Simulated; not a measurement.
# Magnetic order in a calculation of MgV₂O₄

MgV₂O₄ (space group Fd3̄m, No. 227). Collinear spins, PBE+U. Red arrows stand for moments up, blue ones for moments down; the arrows' direction in space is only a way to draw them. Other atoms are drawn small. Thin lines mark a cell that repeats in the calculation.

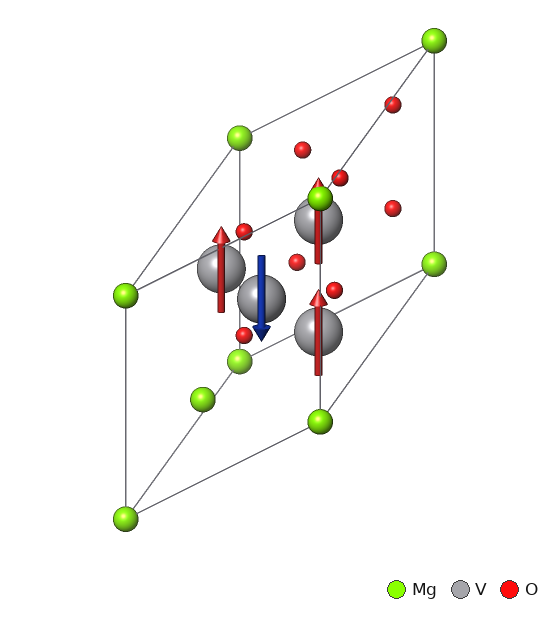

The V atoms carry 1.54 μB each, as the program attributes them to the atoms. The moments don't cancel: 4.00 μB remain in this cell. Whether this order is the lowest in energy takes runs of other orders to tell.

Cost of the run (SCF, PBE+U, spin-polarised, MgV2O4, 14 atoms, k-mesh 6×6×6, cutoff 420 eV): 58 s of wall time on 8 threads of Arm Neoverse V1, shared host.
